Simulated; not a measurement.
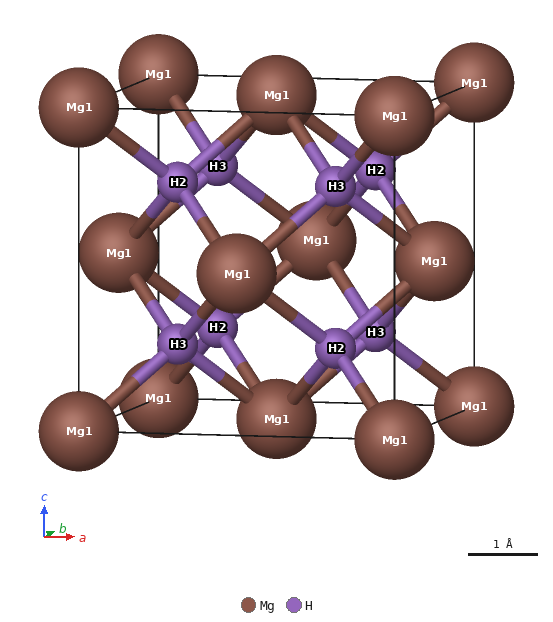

The structure (ball-and-stick view of the cell 4 times as large as that of the calculation, set on its symmetry axes, seen slightly off an axis; atoms are numbered from 1 in the order of the input). Near neighbours in the crystal (not all of them lie inside the picture): Mg has 8 H at 2.06 Å; H has 4 Mg at 2.06 Å.

# Run report: MgH$_{2}$, single-point calculation

The run: single-point calculation of MgH$_{2}$ (3 atoms in the cell). Method and program: DFT PBE, scalar-relativistic, plane waves, PAW, no spin polarisation.

The structure derives from a Materials Project entry. Figures and captions count atoms from 1; the log counts them from 0 in places.

## Input file
```yaml
crystal:
  lattice:
    - [0.0, 2.3810671667, 2.3810671667]
    - [2.3810671667, 0.0, 2.3810671667]
    - [2.3810671667, 2.3810671667, 0.0]
  atoms:
    - { symbol: Mg, position: [0.0, 0.0, 0.0] }
    - { symbol: H, position: [0.75, 0.75, 0.75] }
    - { symbol: H, position: [0.25, 0.25, 0.25] }
basis:
  ecutwfc: 420
  fft_grid_basis: typed
kpoints:
  mp_grid: { grid: [12, 12, 12] }
hamiltonian:
  xc: pbe
scf:
  occupations: { method: gaussian, width: 0.05 }
output:
  forces: true
  stress: true
  eigenvalues: true
  bader: true
  write_density: true
  volumetric_format: npy
  elf: true
```

Machine: 1 thread of Arm Neoverse V2, 24 GiB of memory available, shared host.

Launch command:
```bash
dft run input.yaml --threads 1 --pin off --max-ram 2560MiB --backend cpu --events-out ev --progress --plain --runs-dir out
```

## What the program printed
```
Engine: dft, aarch64-unknown-linux-gnu
Pseudopotentials: kind: paw
Pseudopotential: Mg, paw, valence charge 10, recommended cutoff 420 eV (normal), Mg.paw
Pseudopotential: H, paw, valence charge 1, recommended cutoff 420 eV (normal), H.paw
Functional definition: PBE
  parameter kappa = 0.804
  parameter beta = 0.06672455060314922
  exchange = pbe_x(kappa = kappa, mu = beta*pi^2/3)
  correlation = pbe_c(beta = beta)
Crystal: 3 atoms, lattice volume = 26.999 Å³
Basis set: ecut = 420 eV, 531 PW (Γ), exchange–correlation on 48×48×48 points (8 copies of the dense FFT grid, shifted against one another)
Bands: 10, of which v1, the nominal top of the filled ones, is band 6 counted from 1 (5 counted from 0)
Symmetry: 48 space group operations
Space group: Fm-3m (ITA 225), of the structure as read, at distance tolerance 3.0e-5 Å
k-points: 72 of 1728
Non-local potential: Mg, projectors of the file, l = 0: 3, l = 1: 2, l = 2: 1
Non-local potential: H, projectors of the file, l = 0: 2, l = 1: 1
PAW form: soft (Blöchl's): semilocal exchange-correlation on the pseudo side does not see the compensation charge
PAW one-centre angular grid: Mg, 110 points (default); XC on 64 Gauss nodes
PAW one-centre angular grid: H, 110 points (default); XC on 64 Gauss nodes
Initial density: superposition of atomic densities (neutral atoms: chi_scale 0, normalization atom), corrected by the library's trained network
Initial wavefunctions: pseudopotential atomic-orbital guess
Functional: x = pbe(κ = 0.804, μ = 0.2195149727645171), c = pbe(β = 0.06672455060314922)
SCF iter   1: F=—  HF=-1955.763957 eV  |F-HF|=—  |Δ(HF+E_count)|=         —  Δρ=4.65e-3  dr2=5.09e-3  ethr=1.77e-3  ⟨swp⟩=5.6  Hψ=4736  notcnv=0
preconditioner: auto → none  [insulator: Δε(μ)=0.070 eV  Ē_g=11.549 eV  σ=0.050 eV  W_gap=0.53  n_scr=8 (ndim 8)  ℏωp=14.3 eV  f_vac=0.000  D(μ)=0.48/eV (n_scr^D=0)  ε∞_Penn≈2.5]
SCF iter   2: F=—  HF=-1955.762264 eV  |F-HF|=—  |Δ(HF+E_count)|=   1.69e-3  Δρ=1.19e-3  dr2=3.57e-4  ethr=4.24e-5  ⟨swp⟩=2.0  Hψ=1536  notcnv=0  defer=2
SCF iter   3: F=—  HF=-1955.762207 eV  |F-HF|=—  |Δ(HF+E_count)|=   5.72e-5  Δρ=1.79e-4  dr2=4.47e-6  ethr=2.98e-6  ⟨swp⟩=2.0  Hψ=847  notcnv=0  defer=2
SCF iter   4: F=—  HF=-1955.762209 eV  |F-HF|=—  |Δ(HF+E_count)|=   1.85e-6  Δρ=3.38e-5  dr2=2.61e-7  ethr=3.72e-8  ⟨swp⟩=3.0  Hψ=1137  notcnv=0  defer=2
iter 5 did not close the SCF: its close was put off for the readings that it lacked (scf_convergence_deferred on its scf_iter line)
SCF iter   5: F=-1955.762209 eV  HF=-1955.762209 eV  |F-HF|=3.45e-9  |Δ(HF+E_count)|=   6.89e-8  Δρ=2.87e-6  dr2=1.37e-9  ethr=2.17e-9  ⟨swp⟩=2.0  Hψ=852  notcnv=0  defer=2
SCF iter   6: F=-1955.762209 eV  HF=-1955.762209 eV  |F-HF|=5.23e-12  |Δ(HF+E_count)|=   4.16e-9  Δρ=3.37e-7  dr2=3.11e-11  ethr=1.14e-11  ⟨swp⟩=1.6  Hψ=2144  notcnv=0
SCF 1 converged in 6 iterations: F = -1955.762209 eV  dr2 = 3.11e-11
  greatest PAW one-centre occupation: 1.000 electrons in one spin orbital (limit 2), on the Mg atom at site 0 (counted from 0), in its partial waves of l = 0
SCF converged after 6 iterations
Free energy (F): -1955.762209 eV
Harris-Foulkes:  -1955.762209 eV  (|F-HF|=5.23e-12)
Internal energy: -1955.761325 eV  (E = F + TS)
E sigma→0 (E₀):  -1955.761767 eV
Entropy (-TS):   -0.000883 eV (-0.294 meV/atom)
Fermi energy:    5.694541 eV
--- Per-component energies (eV) ---
  E_band       = -363.726901
  E_kinetic    = 104.980796
  E_local      = -1641.493172  (includes V_loc(G=0)·N_el)
  E_nonlocal   = 97.793246
  E_hartree    = 583.283766
  E_xc         = -47.886046
  E_vxc        = -61.850891  (∫ρ·V_xc dr)
  E_paw        = -293.600468  (= ΣΔE_a)
  E_vpaw       = -29.721865  (= ΣTr[D̂ρ^β])
  E_aug_tail   = -0.002506  (compensation charges beyond the density's cutoff)
  E_ewald      = -758.836941
  E_smearing   = -0.000883  (= −TS)
  E_closure    = 0.000000  (closes the sum)
  Σ components = -1955.762209   (vs F -1955.762209, Δ=0.00e0)
--- Forces (eV/Å), atoms counted from 1 ---
  atom   1  Mg    -0.00000000     0.00000000     0.00000000
  atom   2  H     -0.00000000    -0.00000000     0.00000000
  atom   3  H      0.00000000     0.00000000    -0.00000000
  max |Σ_I F_I| component: 2.26e-21 eV/Å
--- Stress (GPa, compression-positive) ---
       -0.152924       0.000000       0.000000
        0.000000      -0.152924       0.000000
       -0.000000       0.000000      -0.152924
  P = ⅓ Tr σ = -0.1529 GPa (-1.529 kbar)
--- Band table (eV; the first three rows and the last of 72) ---
  k-point 0: bands = ["-70.7890", "-37.5340", "-37.5340", "-37.5340", "-4.2462", "6.6028", "15.0168", "15.0168", "15.0168", "17.6177"]
  k-point 1: bands = ["-70.7889", "-37.5353", "-37.5342", "-37.5342", "-4.1188", "6.3146", "14.3563", "14.8261", "14.8261", "17.7346"]
  k-point 2: bands = ["-70.7886", "-37.5387", "-37.5347", "-37.5347", "-3.7390", "5.4987", "13.3683", "14.4921", "14.4921", "16.5736"]
  k-point 71: bands = ["-70.7872", "-37.5465", "-37.5465", "-37.5409", "1.2554", "1.2554", "6.7400", "7.1955", "15.4415", "15.4415"]
--- Bader charges: 3 sites ---
  site symbol  charge [e]  shift [e]
     0     Mg      1.6749     0.0005
     1      H     -0.8374     0.0003
     2      H     -0.8374     0.0003
  estimated error of the sums over rays = 1.7e-4 e
```

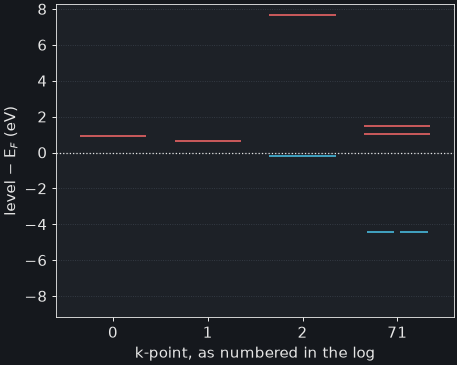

Kohn–Sham levels near the Fermi level (dotted) at the few k-points that the log prints; levels within 0.02 eV of each other stand side by side. The system is metallic on the full mesh.

## Results in brief

- outcome: converged
- space group (tolerance 0.01 Å): Fm-3m (225)
- electrons treated: 12
- free energy: −1955.7622 eV
- Fermi energy: 5.695 eV
- gap on the k-point mesh: none (metallic)
- pressure: −0.15 GPa
- largest force (length of the vector): under 0.001 eV/Å
- wall time: 9 s
- peak memory: 0.27 GiB
